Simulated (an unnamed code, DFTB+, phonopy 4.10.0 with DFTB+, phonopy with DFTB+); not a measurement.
# SnS (F-43m): a ladder of cost for phonons, part 3 of 3

Aim: how near do cheap force models come to DFT for the phonons of SnS (F-43m)?

unnamed code; DFT PBEsol, scalar-relativistic, plane waves, PAW (first level; the others are named where they enter).

So far, highest frequency (cm⁻¹): step 6 (reference phonons by linear response, PBEsol) 198; step 8 (from forces to phonons, DFTB+ GFN1-xTB) 272.

## Step 12: Force constants by phonopy, DFTB+ GFN1-xTB (own cell)

Level of this step: GFN1-xTB tight binding, periodic (phonopy 4.10.0 with DFTB+).

The input, phonons.py:

```python
import numpy as np
import phonopy

ph = phonopy.load('phonopy_disp.yaml', produce_fc=False, is_nac=False)
f = np.load('forces.npy')
ph.forces = f - f.mean(axis=1, keepdims=True)
ph.produce_force_constants()
ph.symmetrize_force_constants()
ph.run_mesh([3, 3, 3], is_gamma_center=True)
m = ph.get_mesh_dict()
for q, w, x in zip(m['qpoints'], m['weights'], m['frequencies']):
    print('q', np.round(q, 4), 'weight', w, 'THz', np.round(x, 3))
ph.run_mesh([15, 15, 15], is_gamma_center=True)
ph.run_thermal_properties(temperatures=[100, 300], cutoff_frequency=0.05)
for t, F, S, C in zip(*ph.thermal_properties.thermal_properties):
    print(f'T {t:.0f} K  F {F:.3f} kJ/mol  S {S:.3f} J/K/mol  Cv {C:.3f} J/K/mol')
```

On the command line:

```bash
> python phonons.py
```

The log of the run:

```text
<dir> DeprecationWarning: get_mesh_dict() is deprecated. Use the mesh property to access the Mesh result object; its qpoints, weights, frequencies, eigenvectors, and group_velocities attributes replace the dict keys.
  m = ph.get_mesh_dict()
q [0. 0. 0.] weight 1 THz [-0.    -0.     0.     7.498  7.498  7.498]
q [0.3333 0.     0.    ] weight 8 THz [1.804 1.804 3.615 6.968 6.968 8.971]
q [0.3333 0.3333 0.    ] weight 6 THz [1.727 1.727 4.224 6.061 6.061 9.278]
q [-0.3333  0.3333  0.    ] weight 12 THz [-1.389  2.195  4.492  5.81   6.188  9.301]
T 100 K  F 4.342 kJ/mol  S 29.483 J/K/mol  Cv 30.254 J/K/mol
T 300 K  F -6.363 kJ/mol  S 72.423 J/K/mol  Cv 44.911 J/K/mol
```

Worked out from the results:

```
share of modes beyond 3i cm⁻¹ on the dense interpolated mesh       : 0.0373
lowest frequency on the path                                       : -46.49 cm⁻¹
highest optical zone-centre mode (no LO-TO term)                   : 250.1 cm⁻¹
lowest optical zone-centre mode                                    : 250.1 cm⁻¹
lowest mode on the q mesh (acoustic ones at the zone centre apart) : -46.33 cm⁻¹
```

No LO-TO term; unit eigenvectors of the mass-weighted matrix. Modes at Γ, with each element's share of the kinetic energy:

```csv
mode,frequency (cm⁻¹),symmetry,Sn %,S %
1,0.0,T2,79,21
2,0.0,T2,79,21
3,0.0,T2,79,21
4,250.1,T2,21,79
5,250.1,T2,21,79
6,250.1,T2,21,79
```

Frequencies (cm⁻¹) at each irreducible wavevector; negative means imaginary. Frequencies by wavevector:

```csv
q (fractions),star,mode 1,mode 2,mode 3,mode 4,mode 5,mode 6
0 0 0,1,0,0,0,250.1,250.1,250.1
0.3333 0 0,8,60.18,60.18,120.6,232.4,232.4,299.2
0.3333 0.3333 0,6,57.61,57.61,140.9,202.2,202.2,309.5
-0.3333 0.3333 0,12,-46.33,73.21,149.8,193.8,206.4,310.2
```

Phonopy, no LO-TO term. The phonon branches at the labelled points (cm⁻¹):

```csv
point,branch 1,branch 2,branch 3,branch 4,branch 5,branch 6
Γ,0,0,0,250,250,250
X,75,75,155,166,166,317
U,-38,76,152,185,192,314
jump to K,-38,76,152,185,192,314
Γ,0,0,0,250,250,250
L,79,79,138,221,221,308
W,23,25,153,188,190,314
X,75,75,155,166,166,317
```

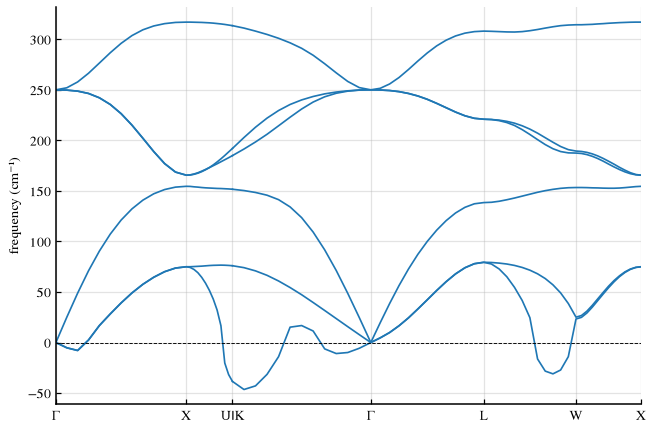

Phonon branches along the path.

The phonon density of states has structure finer than the step of the table below, so its rows give means over 25 cm⁻¹, whole bins alone (the curve runs from -56.3 to 336 cm⁻¹). Peaks (cm⁻¹: height): S 69.6: 0.0120, 220.3: 0.0288, 309.3: 0.0539; Sn 72.1: 0.0310, 148.7: 0.0476, 195.6: 0.0115.

Phonopy on the run's constants, 15x15x15 mesh, Gaussian sigma 2.8 cm-1. The phonon density of states by wavenumber; means over each step; values in 1/cm⁻¹/cell:

```csv
wavenumber (cm⁻¹),S,Sn
-25,0.00261,0.00370
0,0.00108,0.00236
25,0.00556,0.0127
50,0.00794,0.0193
75,0.00674,0.0181
100,3.2e-4,0.00222
125,7.3e-4,0.00850
150,7.7e-4,0.0258
175,0.00538,0.00376
200,0.0201,0.0106
225,0.0233,0.00800
250,0.00719,0.00212
275,0.00299,4.8e-4
300,0.0265,0.00135
```

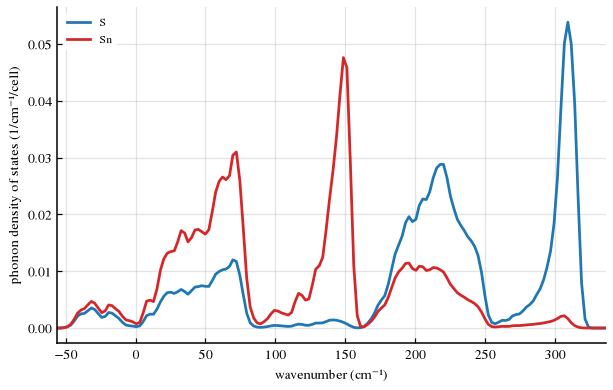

Phonon density of states, plotted against wavenumber.

The thermal lines of the log leave the imaginary modes out and are not taken as results.

The highest mode goes from 198 cm⁻¹ in the first level to 317 cm⁻¹, in a cell 9.6 % smaller.

## Step 13: Side by side: unnamed-code PBEsol and DFTB+ GFN1-xTB (own cell)

Modes are paired by rank here, not by symmetry.

Worked out from the results:

```
root-mean-square difference             : 103.3 cm⁻¹
largest difference                      : 156.8 cm⁻¹
root-mean-square difference on the path : 107.7 cm⁻¹
largest difference on the path          : 212 cm⁻¹
```

The 12 of 21 modes that differ most. Frequencies side by side:

```csv
q (reciprocal lattice),mode,unnamed-code PBEsol (cm⁻¹),DFTB+ GFN1-xTB (own cell) (cm⁻¹)
0 0 0,4,152.3,250.1
0 0 0,5,152.3,250.1
0 0 0,6,152.3,250.1
0 0 0.3333,4,138,232.4
0 0 0.3333,6,186.2,299.2
0 0.3333 0.3333,1,-99.22,57.61
0 0.3333 0.3333,2,-99.22,57.61
0 0.3333 0.3333,4,90.2,202.2
0 0.3333 0.3333,5,94.5,202.2
0 0.3333 0.3333,6,198,309.5
0 0.3333 -0.3333,2,-63.32,73.21
0 0.3333 -0.3333,6,184.8,310.2
```

Lines: unnamed-code PBEsol. Phonon branches along the path, in cm⁻¹:

```csv
point,branch 1,branch 2,branch 3,branch 4,branch 5,branch 6
Γ,0,0,0,152,152,152
X,-137,-137,74,74,114,193
U,-114,-88,81,86,115,187
K,-114,-88,81,86,115,187
Γ,0,0,0,152,152,152
L,9,9,111,133,133,182
W,-110,-90,81,85,116,185
X,-137,-137,74,74,114,193
```

The same for DFTB+ GFN1-xTB (own cell):

```csv
point,branch 1,branch 2,branch 3,branch 4,branch 5,branch 6
Γ,0,0,0,250,250,250
X,75,75,155,166,166,317
U,-38,76,152,185,192,314
K,-38,76,152,185,192,314
Γ,0,0,0,250,250,250
L,79,79,138,221,221,308
W,23,25,153,188,190,314
X,75,75,155,166,166,317
```

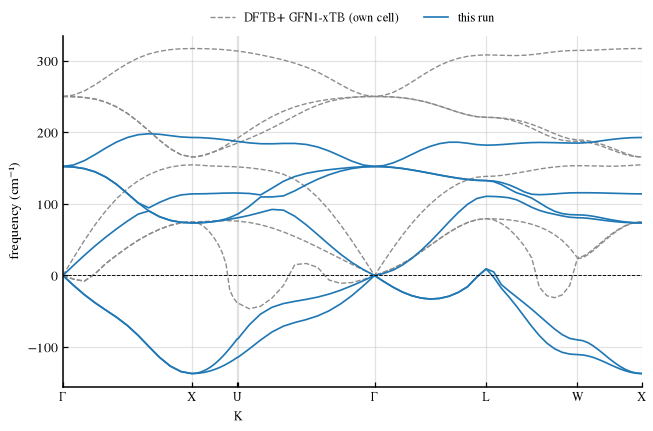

Phonon branches along the path; dashed: DFTB+ GFN1-xTB (own cell).

Differences on the mesh leave out the acoustic modes at Γ and count each listed wavevector once.

The largest difference on the solved modes is 156.8 cm⁻¹, 79 % of the first level's highest frequency, between 99i and 58 cm⁻¹ as paired by rank.

## Step 14: Displaced cells, DFTB+ GFN2-xTB

Extended tight binding keeps a minimal basis and fitted matrix elements, to save cost against DFT; its parameters were fitted to molecules.

This step: GFN2-xTB tight binding, periodic (DFTB+ 25.1).

The input, forces.py:

```python
import os
import numpy as np
from ase.io import read, write
from ase.units import Rydberg
from ase.calculators.dftb import Dftb
from glob import glob

def calculator(label):
    return Dftb(label=label, directory=label, kpts={'size': (4, 4, 4), 'gamma': True}, Hamiltonian_='xTB', Hamiltonian_Method='GFN2-xTB', Hamiltonian_SCCTolerance=1e-8, Hamiltonian_MaxSCCIterations=200, Hamiltonian_Filling='Fermi { Temperature [K] = 1160 }', Hamiltonian_Mixer='Broyden { MixingParameter = 0.1 }')

forces = []
for name in sorted(glob('POSCAR-*')):
    atoms = read(name, format='vasp')
    atoms.calc = calculator(name.replace('POSCAR', 'disp'))
    forces.append(atoms.get_forces())
    print(name, 'energy', round(atoms.get_potential_energy(), 6), 'eV  largest force', round(float(abs(forces[-1]).max()), 5), 'eV/A', flush=True)
np.save('forces.npy', np.array(forces))
```

The input, POSCAR:

```
Sn S 
 1.0000000000000000
    -3.2095555965586069   -0.0000000000000000    3.2095555965586069
     0.0000000000000000    3.2095555965586069    3.2095555965586069
    -3.2095555965586069    3.2095555965586069   -0.0000000000000000
 Sn  S  
   1   1
Direct
  0.0000000000000000 -0.0000000000000000  0.0000000000000000
  0.7499999999999999  0.7499999999999999  0.7499999999999999
```

The input, displace.py:

```python
import phonopy
from phonopy.interface.calculator import read_crystal_structure, write_supercells_with_displacements
cell, info = read_crystal_structure('POSCAR', interface_mode='vasp')
ph = phonopy.Phonopy(cell, supercell_matrix=[3, 3, 3], primitive_matrix='P')
ph.generate_displacements(distance=0.02)
write_supercells_with_displacements('vasp', ph.supercell, ph.supercells_with_displacements)
ph.save('phonopy_disp.yaml')
print(len(ph.supercells_with_displacements), 'displaced supercells of', len(ph.supercell), 'atoms')
```

On the command line:

```bash
> python displace.py
> OMP_NUM_THREADS=2 python forces.py
```

The log of the run:

```text
POSCAR-001 energy -4041.930974 eV  largest force 0.04665 eV/A
```

The run was cut off at its time limit.

The time allotted to this level ran out, so this level gives no phonons.

## Step 15: Displaced cells, DFTB+ IPEA1-xTB

Extended tight binding keeps a minimal basis and fitted matrix elements, to save cost against DFT; its parameters were fitted to molecules.

This step: IPEA1-xTB tight binding, periodic (DFTB+ 25.1).

forces.py: that of step 14 with these lines changed.

```diff
@@ -8,3 +8,3 @@
 def calculator(label):
-    return Dftb(label=label, directory=label, kpts={'size': (4, 4, 4), 'gamma': True}, Hamiltonian_='xTB', Hamiltonian_Method='GFN2-xTB', Hamiltonian_SCCTolerance=1e-8, Hamiltonian_MaxSCCIterations=200, Hamiltonian_Filling='Fermi { Temperature [K] = 1160 }', Hamiltonian_Mixer='Broyden { MixingParameter = 0.1 }')
+    return Dftb(label=label, directory=label, kpts={'size': (4, 4, 4), 'gamma': True}, Hamiltonian_='xTB', Hamiltonian_Method='IPEA1-xTB', Hamiltonian_SCCTolerance=1e-8, Hamiltonian_MaxSCCIterations=200, Hamiltonian_Filling='Fermi { Temperature [K] = 1160 }', Hamiltonian_Mixer='Broyden { MixingParameter = 0.1 }')
```

POSCAR is that of step 14.

displace.py is that of step 14.

The log of the run:

```text
POSCAR-001 energy -4724.031505 eV  largest force 0.10589 eV/A
POSCAR-002 energy -4724.03168 eV  largest force 0.0931 eV/A
```

The largest force components lie between 0.093 and 0.11 eV/Å.

## Step 16: Force constants by phonopy, DFTB+ IPEA1-xTB

phonons.py is that of step 12.

On the command line:

```bash
> python phonons.py
```

The log of the run:

```text
<dir> DeprecationWarning: get_mesh_dict() is deprecated. Use the mesh property to access the Mesh result object; its qpoints, weights, frequencies, eigenvectors, and group_velocities attributes replace the dict keys.
  m = ph.get_mesh_dict()
q [0. 0. 0.] weight 1 THz [-0.     0.     0.     7.545  7.545  7.545]
q [0.3333 0.     0.    ] weight 8 THz [-1.053 -1.053  2.632  7.638  7.638  9.18 ]
q [0.3333 0.3333 0.    ] weight 6 THz [-2.044 -2.044  3.17   7.361  7.361  9.51 ]
q [-0.3333  0.3333  0.    ] weight 12 THz [-1.701 -0.928  3.924  7.099  7.527  8.512]
T 100 K  F 5.077 kJ/mol  S 8.881 J/K/mol  Cv 15.189 J/K/mol
T 300 K  F 0.466 kJ/mol  S 35.120 J/K/mol  Cv 29.894 J/K/mol
```

Numbers from this step:

```yaml
share_of_modes_beyond_3i_cm_minus1_on_the_dense_interpolated_mesh: 0.3332
lowest_frequency_on_the_path: -76.70 cm⁻¹
highest_optical_zone_centre_mode_no_lo_to_term: 251.7 cm⁻¹
lowest_optical_zone_centre_mode: 251.7 cm⁻¹
lowest_mode_on_the_q_mesh_acoustic_ones_at_the_zone_centre_apart: -68.18 cm⁻¹
```

No LO-TO term; unit eigenvectors of the mass-weighted matrix. The modes at Γ (shares of kinetic energy by element, %):

```csv
mode,frequency (cm⁻¹),symmetry,Sn %,S %
1,0.0,T2,79,21
2,0.0,T2,79,21
3,0.0,T2,79,21
4,251.7,T2,21,79
5,251.7,T2,21,79
6,251.7,T2,21,79
```

Frequencies (cm⁻¹) at each irreducible wavevector; negative means imaginary. Frequencies by wavevector:

```csv
q (fractions),star,mode 1,mode 2,mode 3,mode 4,mode 5,mode 6
0 0 0,1,0,0,0,251.7,251.7,251.7
0.3333 0 0,8,-35.11,-35.11,87.8,254.8,254.8,306.2
0.3333 0.3333 0,6,-68.18,-68.18,105.7,245.6,245.6,317.2
-0.3333 0.3333 0,12,-56.73,-30.94,130.9,236.8,251.1,283.9
```

The thermal lines of the log leave the imaginary modes out and are not taken as results.

The highest mode goes from 198 cm⁻¹ in the first level to 317 cm⁻¹ in the same cell, which was relaxed with PBEsol and not with IPEA1-xTB.

## Step 17: Side by side: unnamed-code PBEsol and DFTB+ IPEA1-xTB

Modes are paired by rank here, not by symmetry.

Numbers from this step:

```
root-mean-square difference             : 94.32 cm⁻¹
largest difference                      : 155.3 cm⁻¹
root-mean-square difference on the path : 92.7 cm⁻¹
largest difference on the path          : 162.4 cm⁻¹
```

The 12 of 21 modes that differ most. Frequencies side by side:

```csv
q (reciprocal lattice),mode,unnamed-code PBEsol (cm⁻¹),DFTB+ IPEA1-xTB (cm⁻¹)
0 0 0,4,152.3,251.7
0 0 0,5,152.3,251.7
0 0 0,6,152.3,251.7
0 0 0.3333,4,138,254.8
0 0 0.3333,5,138,254.8
0 0 0.3333,6,186.2,306.2
0 0.3333 0.3333,4,90.2,245.6
0 0.3333 0.3333,5,94.5,245.6
0 0.3333 0.3333,6,198,317.2
0 0.3333 -0.3333,4,100.9,236.8
0 0.3333 -0.3333,5,114.1,251.1
0 0.3333 -0.3333,6,184.8,283.9
```

Lines: unnamed-code PBEsol. Phonon branches along the path, in cm⁻¹:

```csv
point,branch 1,branch 2,branch 3,branch 4,branch 5,branch 6
Γ,0,0,0,152,152,152
X,-137,-137,74,74,114,193
U,-114,-88,81,86,115,187
K,-114,-88,81,86,115,187
Γ,0,0,0,152,152,152
L,9,9,111,133,133,182
W,-110,-90,81,85,116,185
X,-137,-137,74,74,114,193
```

The same for DFTB+ IPEA1-xTB:

```csv
point,branch 1,branch 2,branch 3,branch 4,branch 5,branch 6
Γ,0,0,0,252,252,252
X,-77,-77,142,236,236,304
U,-66,-48,135,235,246,288
K,-66,-48,135,235,246,288
Γ,0,0,0,252,252,252
L,-34,-34,150,250,250,294
W,-62,-56,133,240,241,283
X,-77,-77,142,236,236,304
```

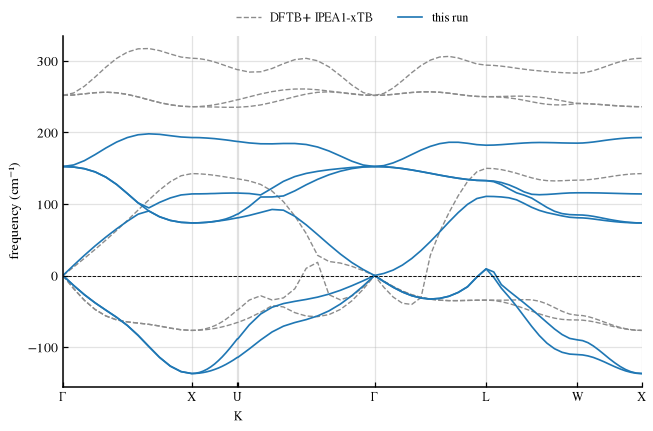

Phonon branches along the path; dashed: DFTB+ IPEA1-xTB.

Differences on the mesh leave out the acoustic modes at Γ and count each listed wavevector once.

The largest difference on the solved modes is 155.3 cm⁻¹, 78 % of the first level's highest frequency, between 90 and 246 cm⁻¹ as paired by rank.

## Step 18: All levels side by side

Results are set side by side.

No LO-TO term in any row. Ladder, by row:

```csv
level,volume (Å³/atom),highest (cm⁻¹),mean of the real modes (cm⁻¹),"deepest imaginary point, path included (cm⁻¹; 0: none)",zero-point energy (eV/cell),CPU time (s)
unnamed-code PBEsol,33.06,198,124.4,-137,–,380.7
DFTB+ GFN1-xTB,33.06,272,132,-29.4,–,–
DFTB+ GFN1-xTB (own cell),29.9,317.1,165.1,-46.5,–,–
DFTB+ IPEA1-xTB,33.06,317.2,225.6,-76.7,–,–
```

The highest mode spans 198.0 to 317.2 cm⁻¹ over the rows.

## Step 19: What came out

| Property | Result |
| --- | --- |
| space group after relaxation | F-43m |
| volume per atom | 33.1 Å³ |
| highest optical zone-centre mode (no LO-TO term) (first level) | 152.3 cm⁻¹ |
| lowest mode on the q mesh (acoustic ones at the zone centre apart) (first level) | -99.2 cm⁻¹ |
| highest frequency, unnamed-code PBEsol | 198 cm⁻¹ |
| highest frequency, DFTB+ GFN1-xTB | 272 cm⁻¹ |
| highest frequency, DFTB+ GFN1-xTB (own cell) | 317.1 cm⁻¹ |
| highest frequency, DFTB+ IPEA1-xTB | 317.2 cm⁻¹ |

What this shows: In the first level's cell, DFTB+ GFN1-xTB misses unnamed-code PBEsol by 36 %, and DFTB+ IPEA1-xTB, the farthest, misses it by 48 % of its highest frequency (root mean square). Each in its own relaxed cell, DFTB+ GFN1-xTB misses unnamed-code PBEsol by 52 % of its highest frequency (root mean square). With unnamed-code PBEsol, SnS is unstable, with a mode at 99i cm⁻¹, and its spectrum reaches 198 cm⁻¹. Imaginary modes count as negative numbers here; near zero a small change of the force constants moves a frequency far, so these shares overstate differences in soft modes and another measure could rank the levels otherwise. Where modes are paired by rank, a crossing of modes can hide larger changes than these shares show. No phonons were obtained from DFTB+ GFN2-xTB. Fitted and semiempirical models are trusted only near the systems that they were fitted to. These are harmonic frequencies at zero temperature: anharmonic shifts and linewidths and thermal expansion are left out. The functional closes or nearly closes the gap here, so the crystal was run with smearing as for a metal, whatever it is in nature. The structure comes from a database and need not be the phase that is stable at ambient conditions.

[Host names and launcher messages were left out of these logs when they were recorded.]

[Logs are printed without paths, hosts, clocks, repeated set-up lines and the standing remarks that a program may print on its own settings, such as how far it seeks lower states.]

[Hosts, paths, dates, database ids (printed as entryN), source tags and the programs' standing remarks are cut or masked in the printed files.]
